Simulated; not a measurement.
# Sc: Eliashberg function

Sc in the hexagonal space group P6₃/mmc; a = 3.319 Å and c = 5.161 Å. Computed with PBE: phonons by linear response on 3 × 3 × 2 wavevectors and couplings interpolated to an 18 × 18 × 8 mesh, at the computed lattice constants.

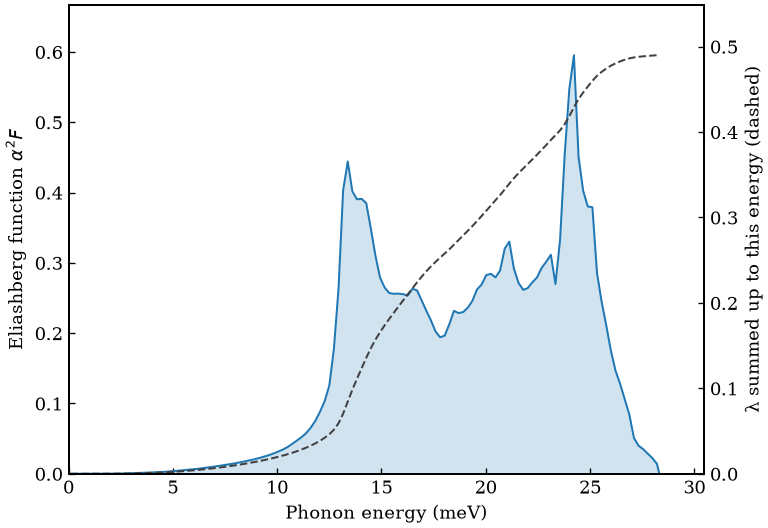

α²F counts the phonons at each energy, weighted by how strongly they scatter electrons at the Fermi level; λ is twice the integral of α²F(ω)/ω. The dashed line ends at λ = 0.49. Half of it comes from phonons under 17.5 meV, although α²F peaks at 24.2 meV: each phonon counts with one over its energy. The logarithmic mean of the phonon energies, weighted by the coupling, is 17.2 meV. With μ* = 0.1 for the Coulomb repulsion the Allen–Dynes formula turns these numbers into a superconducting transition near 2 K, an estimate that depends strongly on λ and μ*. Halving the mesh of the coupling within this run changes λ by 7 %, so it is settled no better than that.

Run time: 2.5 min on 4 threads of Arm Neoverse V2, shared host (DFPT phonons and electron-phonon coupling, PBE, Sc, 2 atoms, k-mesh 9×9×6, cutoff 420 eV, q-mesh 3×3×2, dense mesh 18×18×8).
